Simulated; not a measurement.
**Single-point calculation of LaRu$_{2}$P$_{2}$**

System: LaRu$_{2}$P$_{2}$ (I4/mmm, 5 atoms in the cell).
Method: DFT PBE, spin-orbit coupling, plane waves, PAW; levels and slopes on a dense k mesh at the converged density.

The structure derives from a Materials Project entry. Figures and captions count atoms from 1; the log counts them from 0 in places.

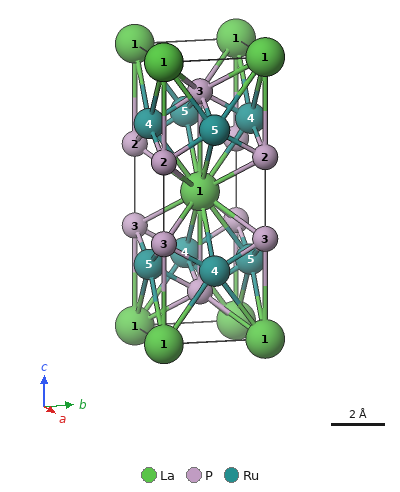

Figure 1. The structure as given in the input (ball-and-stick view of the cell 2 times as large as that of the calculation, set on its symmetry axes, seen slightly off an axis; atoms are numbered from 1 in the order of the input).

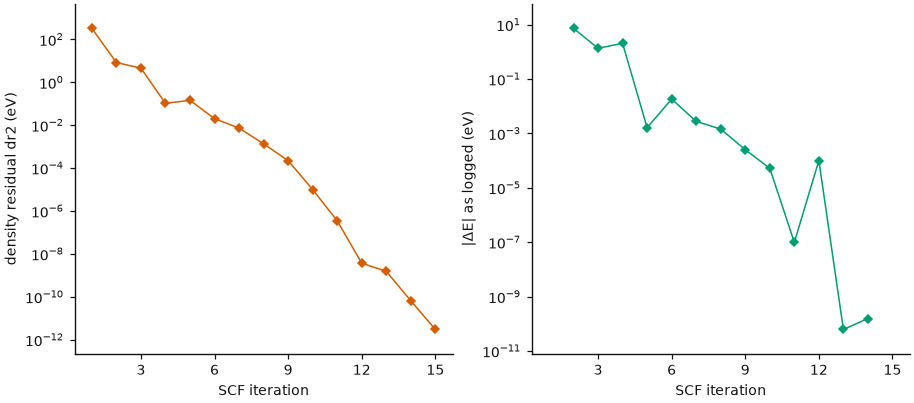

Figure 2. Convergence of the self-consistent field: density residual dr2 and size of the energy change against the SCF iteration. The residual falls almost steadily, with no more than small rises.

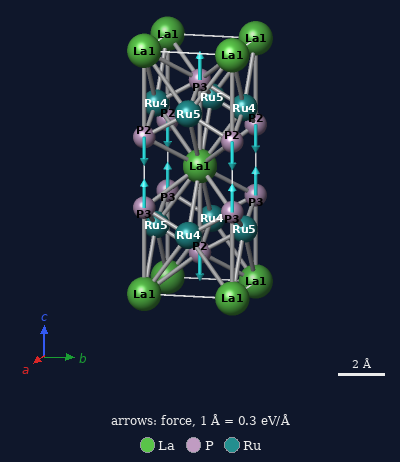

Figure 3. Forces on the atoms as teal arrows (ball-and-stick view of the cell 2 times as large as that of the calculation, set on its symmetry axes, seen slightly off an axis; atoms are numbered from 1 in the order of the input). The largest act on P2, P3 (0.39 eV/Å). The geometry is not a stationary point of this energy.

These pictures come from the run below.

Input
```yaml
crystal:
  lattice:
    - [-2.0127148974, 2.0127148974, 5.4756243684]
    - [2.0127148974, -2.0127148974, 5.4756243684]
    - [2.0127148974, 2.0127148974, -5.4756243684]
  atoms:
    - { symbol: La, position: [0.0, 0.0, 0.0] }
    - { symbol: P, position: [0.64508976, 0.64508976, 0.0] }
    - { symbol: P, position: [0.35491024, 0.35491024, 0.0] }
    - { symbol: Ru, position: [0.75, 0.25, 0.5] }
    - { symbol: Ru, position: [0.25, 0.75, 0.5] }
basis:
  ecutwfc: 420
kpoints:
  mp_grid: { grid: [14, 14, 14] }
hamiltonian:
  xc: pbe
scf:
  occupations: { method: gaussian, width: 0.05 }
output:
  forces: true
  eigenvalues: true
  eigenstates:
    nscf_kmesh: { grid: [28, 28, 28] }
    top_band: c12
    de_dk: true
    localisation: true
  stress: true
checkpoint:
  write: ck
  compress: false
  write_wavefunctions: false
  write_every: 100000
magnetization:
  noncollinear: true
  spin_orbit: true
```

Run as:
```bash
dft run input.yaml --threads 2 --pin off --max-ram 5120MiB --backend cpu --events-out ev --progress --plain --runs-dir out
```

The program's output
```
basis.fft_grid_basis auto: the FFT boxes are laid along the combinations [[1, 0, 1], [0, 1, 1], [0, 0, 1]] of the cell's own vectors, 4.025, 4.025 and 6.171 Å long. The dense box has 27×27×45 points. Along the cell's own vectors, as sized, it would have 45×45×45, 2.78 times as many. Of the 16 symmetry operations that the crystal satisfies within crystal.symmetry.tolerance (time reversal apart; of a slab, those that keep its plane) the dense box along the cell's own vectors carries 16, and the one as laid loses 12 of those. basis.fft_grid_basis: typed keeps the cell's own vectors: state it where this run's energies or levels are differenced outside the engine with another run's, or held beside a run that keeps those vectors.
Engine: dft, x86_64-unknown-linux-gnu
Pseudopotentials: kind: paw_fr
Pseudopotential: La, paw_fr, valence charge 11, recommended cutoff 420 eV (normal), La.paw#standard-fr
Pseudopotential: P, paw_fr, valence charge 5, recommended cutoff 420 eV (normal), P.paw#standard-fr
Pseudopotential: Ru, paw_fr, valence charge 16, recommended cutoff 420 eV (normal), Ru.paw#standard-fr
Functional definition: PBE
  parameter kappa = 0.804
  parameter beta = 0.06672455060314922
  exchange = pbe_x(kappa = kappa, mu = beta*pi^2/3)
  correlation = pbe_c(beta = beta)
non-collinear run that drives no moment, with spin-orbit: no starting moment large enough to seed its density (crystal.atoms[].spin), no starting occupations that ask for one, no magnetisation constraint and no magnetic field, so the semilocal B_xc is pinned to zero
Crystal: 5 atoms, lattice volume = 88.727 Å³
Basis set: ecut = 420 eV, 1743 PW (Γ), FFT grids on a1+a3, a2+a3, a3, exchange–correlation on 54×54×90 points (8 copies of the dense FFT grid, shifted against one another)
Bands: 64, of which v1, the nominal top of the filled ones, is band 53 counted from 1 (52 counted from 0)
Symmetry: 16 space group operations + 16 with time reversal
Magnetic group: BNS 139.532 (UNI 1192), of the structure as read, at distance tolerance 4.5e-5 Å
k-points: 244 of 2744
Projection manifold: j_resolved (fully-relativistic pseudo-atomic orbitals)
Non-local potential: La, projectors of the file, l = 0: 3, l = 1: 4, l = 2: 4, l = 3: 6
Non-local potential: P, projectors of the file, l = 0: 2, l = 1: 4, l = 2: 4
Non-local potential: Ru, projectors of the file, l = 0: 3, l = 1: 4, l = 2: 4, l = 3: 2
PAW form: soft (Blöchl's): semilocal exchange-correlation on the pseudo side does not see the compensation charge
PAW one-centre angular grid: La, 590 points (default); XC on 64 Gauss nodes
PAW one-centre angular grid: P, 110 points (default); XC on 64 Gauss nodes
PAW one-centre angular grid: Ru, 590 points (default); XC on 64 Gauss nodes
Initial density: superposition of atomic densities (chi_scale 0.1, normalization cell, long waves kept (reshape's long-wave potential 0.00 eV rms))
Initial wavefunctions: pseudopotential atomic-orbital guess
Functional: x = pbe(κ = 0.804, μ = 0.2195149727645171), c = pbe(β = 0.06672455060314922)
SCF iter   1: F=—  HF=-19543.319404 eV  |F-HF|=—  |Δ(HF+E_count)|=         —  Δρ=4.06e-1  dr2=3.27e2  dr2_m=0.00e0 (ungated)  ethr=3.10e-3  |M|=0.00e0 ∫|m|=0.00e0 μB  |m|>n=0.0e0 m-floor=0.0e0 τ_xc=0.0e0  β_m=0.30  ⟨swp⟩=5.8  Hψ=35049  notcnv=0
preconditioner: auto → Kerker (q_TF=auto, 2.504 Å⁻¹)  [metal: Δε(μ)=0.002 eV  Ē_g=6.486 eV  σ=0.050 eV  W_gap=0.02  n_scr=32 (ndim 8)  ℏωp=23.3 eV  f_vac=0.000  D(μ)=10.83/eV (n_scr^D=156)]
spin=Noncollinear: Kerker preconditioning applied to the charge; magnetization (m_x, m_y, m_z) channels mix plain (no charge-response kernel on spin).
SCF iter   2: F=—  HF=-19535.979285 eV  |F-HF|=—  |Δ(HF+E_count)|=    7.34e0  Δρ=9.36e-2  dr2=8.33e0  dr2_m=0.00e0 (ungated)  ethr=3.10e-3  |M|=0.00e0 ∫|m|=0.00e0 μB  |m|>n=0.0e0 m-floor=0.0e0 τ_xc=0.0e0  β_m=0.27  ⟨swp⟩=11.6  Hψ=43966  notcnv=0  defer=704
SCF iter   3: F=—  HF=-19534.619019 eV  |F-HF|=—  |Δ(HF+E_count)|=    1.36e0  Δρ=7.11e-2  dr2=4.56e0  dr2_m=0.00e0 (ungated)  ethr=3.10e-3  |M|=0.00e0 ∫|m|=0.00e0 μB  |m|>n=0.0e0 m-floor=0.0e0 τ_xc=0.0e0  β_m=0.51  ⟨swp⟩=3.4  Hψ=15202  notcnv=0  defer=970
SCF iter   4: F=—  HF=-19532.552250 eV  |F-HF|=—  |Δ(HF+E_count)|=    2.07e0  Δρ=1.13e-2  dr2=1.04e-1  dr2_m=0.00e0 (ungated)  ethr=3.10e-3  |M|=0.00e0 ∫|m|=0.00e0 μB  |m|>n=0.0e0 m-floor=0.0e0 τ_xc=0.0e0  β_m=0.61  ⟨swp⟩=5.9  Hψ=18374  notcnv=0  defer=1314
SCF iter   5: F=—  HF=-19532.553882 eV  |F-HF|=—  |Δ(HF+E_count)|=   1.63e-3  Δρ=8.20e-3  dr2=1.45e-1  dr2_m=0.00e0 (ungated)  ethr=1.96e-4  |M|=0.00e0 ∫|m|=0.00e0 μB  |m|>n=0.0e0 m-floor=0.0e0 τ_xc=0.0e0  β_m=0.61  ⟨swp⟩=6.9  Hψ=16228  notcnv=0  defer=1620
SCF iter   6: F=—  HF=-19532.535515 eV  |F-HF|=—  |Δ(HF+E_count)|=   1.84e-2  Δρ=3.45e-3  dr2=2.01e-2  dr2_m=0.00e0 (ungated)  ethr=1.96e-4  |M|=0.00e0 ∫|m|=0.00e0 μB  |m|>n=0.0e0 m-floor=0.0e0 τ_xc=0.0e0  β_m=0.80  ⟨swp⟩=5.3  Hψ=11779  notcnv=0  defer=1554
SCF iter   7: F=—  HF=-19532.532739 eV  |F-HF|=—  |Δ(HF+E_count)|=   2.78e-3  Δρ=2.01e-3  dr2=7.37e-3  dr2_m=0.00e0 (ungated)  ethr=3.79e-5  |M|=0.00e0 ∫|m|=0.00e0 μB  |m|>n=0.0e0 m-floor=0.0e0 τ_xc=0.0e0  β_m=0.86  ⟨swp⟩=3.3  Hψ=11635  notcnv=0  defer=1442
SCF iter   8: F=—  HF=-19532.531288 eV  |F-HF|=—  |Δ(HF+E_count)|=   1.45e-3  Δρ=8.43e-4  dr2=1.35e-3  dr2_m=0.00e0 (ungated)  ethr=1.39e-5  |M|=0.00e0 ∫|m|=0.00e0 μB  |m|>n=0.0e0 m-floor=0.0e0 τ_xc=0.0e0  β_m=0.85  ⟨swp⟩=3.3  Hψ=9844  notcnv=0  defer=1422
SCF iter   9: F=—  HF=-19532.531036 eV  |F-HF|=—  |Δ(HF+E_count)|=   2.53e-4  Δρ=3.62e-4  dr2=2.22e-4  dr2_m=0.00e0 (ungated)  ethr=2.55e-6  |M|=0.00e0 ∫|m|=0.00e0 μB  |m|>n=0.0e0 m-floor=0.0e0 τ_xc=0.0e0  β_m=0.92  ⟨swp⟩=2.3  Hψ=9111  notcnv=0  defer=1398
SCF iter  10: F=—  HF=-19532.530984 eV  |F-HF|=—  |Δ(HF+E_count)|=   5.22e-5  Δρ=7.14e-5  dr2=1.00e-5  dr2_m=0.00e0 (ungated)  ethr=4.18e-7  |M|=0.00e0 ∫|m|=0.00e0 μB  |m|>n=0.0e0 m-floor=0.0e0 τ_xc=0.0e0  β_m=0.96  ⟨swp⟩=2.3  Hψ=12162  notcnv=0  defer=1396
SCF iter  11: F=—  HF=-19532.530984 eV  |F-HF|=—  |Δ(HF+E_count)|=   9.89e-8  Δρ=1.47e-5  dr2=3.48e-7  dr2_m=0.00e0 (ungated)  ethr=1.89e-8  |M|=0.00e0 ∫|m|=0.00e0 μB  |m|>n=0.0e0 m-floor=0.0e0 τ_xc=0.0e0  β_m=0.98  ⟨swp⟩=2.3  Hψ=12005  notcnv=0  defer=1388
SCF iter  12: F=—  HF=-19532.531084 eV  |F-HF|=—  |Δ(HF+E_count)|=   1.01e-4  Δρ=1.95e-6  dr2=3.69e-9  dr2_m=0.00e0 (ungated)  ethr=6.56e-10  |M|=0.00e0 ∫|m|=0.00e0 μB  |m|>n=0.0e0 m-floor=0.0e0 τ_xc=0.0e0  β_m=0.99  ⟨swp⟩=2.5  Hψ=14275  notcnv=0  defer=1382
SCF iter  13: F=—  HF=-19532.531084 eV  |F-HF|=—  |Δ(HF+E_count)|=  6.18e-11  Δρ=9.30e-7  dr2=1.54e-9  dr2_m=0.00e0 (ungated)  ethr=6.97e-12  |M|=0.00e0 ∫|m|=0.00e0 μB  |m|>n=0.0e0 m-floor=0.0e0 τ_xc=0.0e0  β_m=0.99  ⟨swp⟩=3.1  Hψ=13213  notcnv=0  defer=1380
SCF iter  14: F=—  HF=-19532.531084 eV  |F-HF|=—  |Δ(HF+E_count)|=  1.56e-10  Δρ=2.29e-7  dr2=6.50e-11  dr2_m=0.00e0 (ungated)  ethr=2.91e-12  |M|=0.00e0 ∫|m|=0.00e0 μB  |m|>n=0.0e0 m-floor=0.0e0 τ_xc=0.0e0  β_m=1.00  ⟨swp⟩=2.0  Hψ=9129  notcnv=0  defer=1380
SCF iter  15: F=-19532.531084 eV  HF=-19532.531084 eV  |F-HF|=3.64e-12  |Δ(HF+E_count)|=    0.00e0  Δρ=5.61e-8  dr2=3.00e-12  dr2_m=0.00e0 (ungated)  ethr=1.00e-12  |M|=0.00e0 ∫|m|=0.00e0 μB  |m|>n=0.0e0 m-floor=0.0e0 τ_xc=0.0e0  ⟨swp⟩=20.9  Hψ=60055  notcnv=0
SCF 1 converged in 15 iterations: F = -19532.531084 eV  dr2 = 3.00e-12
  greatest PAW one-centre occupation: 0.998 electrons in one spin orbital (limit 2), on the Ru atom at site 4 (counted from 0), in its partial waves of l = 0
NSCF: frozen V_eff on 1639 k-points
SCF converged after 15 iterations
Magnetization: |M| = 0.0000 μB,  M = (+0.0000, +0.0000, +0.0000) μB
Absolute magnetization: 0.0000 μB (∫|m|)
  site 0: m = (+0.0000, +0.0000, +0.0000) μB, |m| = 0.0000 μB  (R = 1.34 Å)
  site 1: m = (+0.0000, +0.0000, +0.0000) μB, |m| = 0.0000 μB  (R = 0.96 Å)
  site 2: m = (+0.0000, +0.0000, +0.0000) μB, |m| = 0.0000 μB  (R = 0.96 Å)
  site 3: m = (+0.0000, +0.0000, +0.0000) μB, |m| = 0.0000 μB  (R = 0.96 Å)
  site 4: m = (+0.0000, +0.0000, +0.0000) μB, |m| = 0.0000 μB  (R = 0.96 Å)
Free energy (F): -19532.531084 eV
Harris-Foulkes:  -19532.531084 eV  (|F-HF|=3.64e-12)
Internal energy: -19532.528021 eV  (E = F + TS)
E sigma→0 (E₀):  -19532.529553 eV
Entropy (-TS):   -0.003063 eV (-0.613 meV/atom)
Fermi energy:    15.533389 eV
--- Per-component energies (eV) ---
  E_band       = -275.334050
  E_kinetic    = 1374.135868
  E_local      = -4850.626197  (includes V_loc(G=0)·N_el)
  E_nonlocal   = 850.093272
  E_hartree    = 1815.147374
  E_xc         = -648.040878
  E_vxc        = -753.837835  (∫ρ·V_xc dr)
  E_paw        = -13486.487569  (= ΣΔE_a)
  E_vpaw       = -525.393634  (= ΣTr[D̂ρ^β])
  E_aug_tail   = -0.000360  (compensation charges beyond the density's cutoff)
  E_ewald      = -4586.749532
  E_smearing   = -0.003063  (= −TS)
  E_closure    = 0.000000  (closes the sum)
  Σ components = -19532.531084   (vs F -19532.531084, Δ=0.00e0)
--- Forces (eV/Å), atoms counted from 1 ---
  atom   1  La     0.00000000    -0.00000000     0.00000000
  atom   2  P     -0.00000000    -0.00000000    -0.39235868
  atom   3  P      0.00000000    -0.00000000     0.39235868
  atom   4  Ru     0.00000000     0.00000000     0.00000000
  atom   5  Ru    -0.00000000     0.00000000    -0.00000000
  max |Σ_I F_I| component: 1.11e-16 eV/Å
--- Stress (GPa, compression-positive) ---
        2.434790       0.000000       0.000000
        0.000000       2.434790      -0.000000
        0.000000      -0.000000       1.349284
  P = ⅓ Tr σ = 2.0730 GPa (20.730 kbar)
--- Band table (eV; the first three rows and the last of 244) ---
  k-point 0: bands = ["-57.1709", "-57.1709", "-57.1105", "-57.1105", "-29.6331", "-29.6331", "-29.4739", "-29.4739", "-26.4148", "-26.4148", "-26.1275", "-26.1275", "-26.0847", "-26.0847", "-26.0846", "-26.0846", "-17.1565", "-17.1565", "-2.5530", "-2.5530", "-0.2348", "-0.2348", "-0.0391", "-0.0391", "2.9297", "2.9297", "4.4647", "4.4647", "8.9649", "8.9649", "10.2321", "10.2321", "10.2399", "10.2399", "10.8319", "10.8319", "10.9590", "10.9590", "11.8777", "11.8777", "11.9354", "11.9354", "13.8427", "13.8427", "14.1145", "14.1145", "14.6853", "14.6853", "14.8389", "14.8389", "14.8843", "14.8843", "15.1655", "15.1655", "16.7015", "16.7015", "16.9767", "16.9767", "17.0810", "17.0810", "17.4558", "17.4558", "17.5069", "17.5069"]
  k-point 1: bands = ["-57.1694", "-57.1694", "-57.1120", "-57.1120", "-29.6293", "-29.6293", "-29.4779", "-29.4779", "-26.4073", "-26.4073", "-26.1267", "-26.1267", "-26.0969", "-26.0969", "-26.0826", "-26.0826", "-17.1533", "-17.1533", "-2.5630", "-2.5630", "-0.2417", "-0.2417", "-0.0749", "-0.0749", "3.0327", "3.0327", "4.4782", "4.4782", "9.0715", "9.0715", "10.0883", "10.0883", "10.3013", "10.3013", "10.8863", "10.8863", "10.9553", "10.9553", "11.7313", "11.7313", "12.0438", "12.0438", "13.7763", "13.7763", "14.1354", "14.1354", "14.6051", "14.6051", "14.7540", "14.7540", "14.8306", "14.8306", "15.1320", "15.1320", "16.6701", "16.6701", "16.7962", "16.7962", "17.0972", "17.0972", "17.4730", "17.4730", "17.5078", "17.5078"]
  k-point 2: bands = ["-57.1652", "-57.1652", "-57.1162", "-57.1162", "-29.6187", "-29.6187", "-29.4894", "-29.4894", "-26.3875", "-26.3875", "-26.1311", "-26.1311", "-26.1227", "-26.1227", "-26.0769", "-26.0769", "-17.1445", "-17.1445", "-2.5905", "-2.5905", "-0.2616", "-0.2616", "-0.1590", "-0.1590", "3.3026", "3.3026", "4.5167", "4.5167", "9.2820", "9.2820", "9.8777", "9.8777", "10.4872", "10.4872", "10.8040", "10.8040", "11.2105", "11.2105", "11.2732", "11.2732", "12.2669", "12.2669", "13.6593", "13.6593", "14.1104", "14.1104", "14.3276", "14.3276", "14.5174", "14.5174", "14.5920", "14.5920", "15.1981", "15.1981", "16.2772", "16.2772", "16.7195", "16.7195", "17.2210", "17.2210", "17.4854", "17.4854", "17.5204", "17.5204"]
  k-point 243: bands = ["-57.1709", "-57.1709", "-57.1105", "-57.1105", "-29.6331", "-29.6331", "-29.4740", "-29.4740", "-26.4148", "-26.4148", "-26.1275", "-26.1275", "-26.0849", "-26.0849", "-26.0847", "-26.0847", "-17.1533", "-17.1533", "-2.5785", "-2.5785", "-0.3509", "-0.3509", "-0.0293", "-0.0293", "3.7179", "3.7179", "3.8903", "3.8903", "9.0575", "9.0575", "9.9916", "9.9916", "10.0240", "10.0240", "10.6159", "10.6159", "10.8444", "10.8444", "11.8952", "11.8952", "11.9084", "11.9084", "12.9217", "12.9217", "14.7967", "14.7967", "14.9583", "14.9583", "15.4454", "15.4454", "15.5454", "15.5454", "16.4256", "16.4256", "16.7036", "16.7036", "16.9840", "16.9840", "17.1570", "17.1570", "17.3552", "17.3552", "17.5002", "17.5002"]
--- Fermi surface from the table of eigenstates, both spin states counted (twice the sheets' area in a run without spin) ---
  How far the three rows differ hints at the mesh's error and does not bound it.
  reading                E - E_F (eV)   area (Å⁻²)  resistivity times mean free path along x, y, z (Ω·m²), under one mean free path over the surface
  by tetrahedra               -0.0081       22.429  1.9047e-15  1.9047e-15  8.6882e-16
  by the states' slopes       -0.0089       22.614  1.8940e-15  1.8940e-15  8.5976e-16
  on every second point       -0.0062       22.363  1.8913e-15  1.8913e-15  8.7950e-16
```

Key numbers

| quantity | value |
| --- | --- |
| outcome | converged |
| space group (tolerance 0.01 Å) | I4/mmm (139) |
| electrons treated | 53 |
| free energy | −19532.5311 eV |
| Fermi energy | 15.533 eV |
| net moment of the cell | 0.00 μB |
| integrated absolute moment | 0.00 μB |
| pressure | 2.07 GPa |
| largest force (length of the vector) | 0.392 eV/Å |
| hardware | 2 threads of Intel Xeon @ 2.90GHz (Ice Lake), 64 GiB of memory available, shared host |
| wall time | 17 min (CPU time 33 min) |
| peak memory | 3.8 GiB |
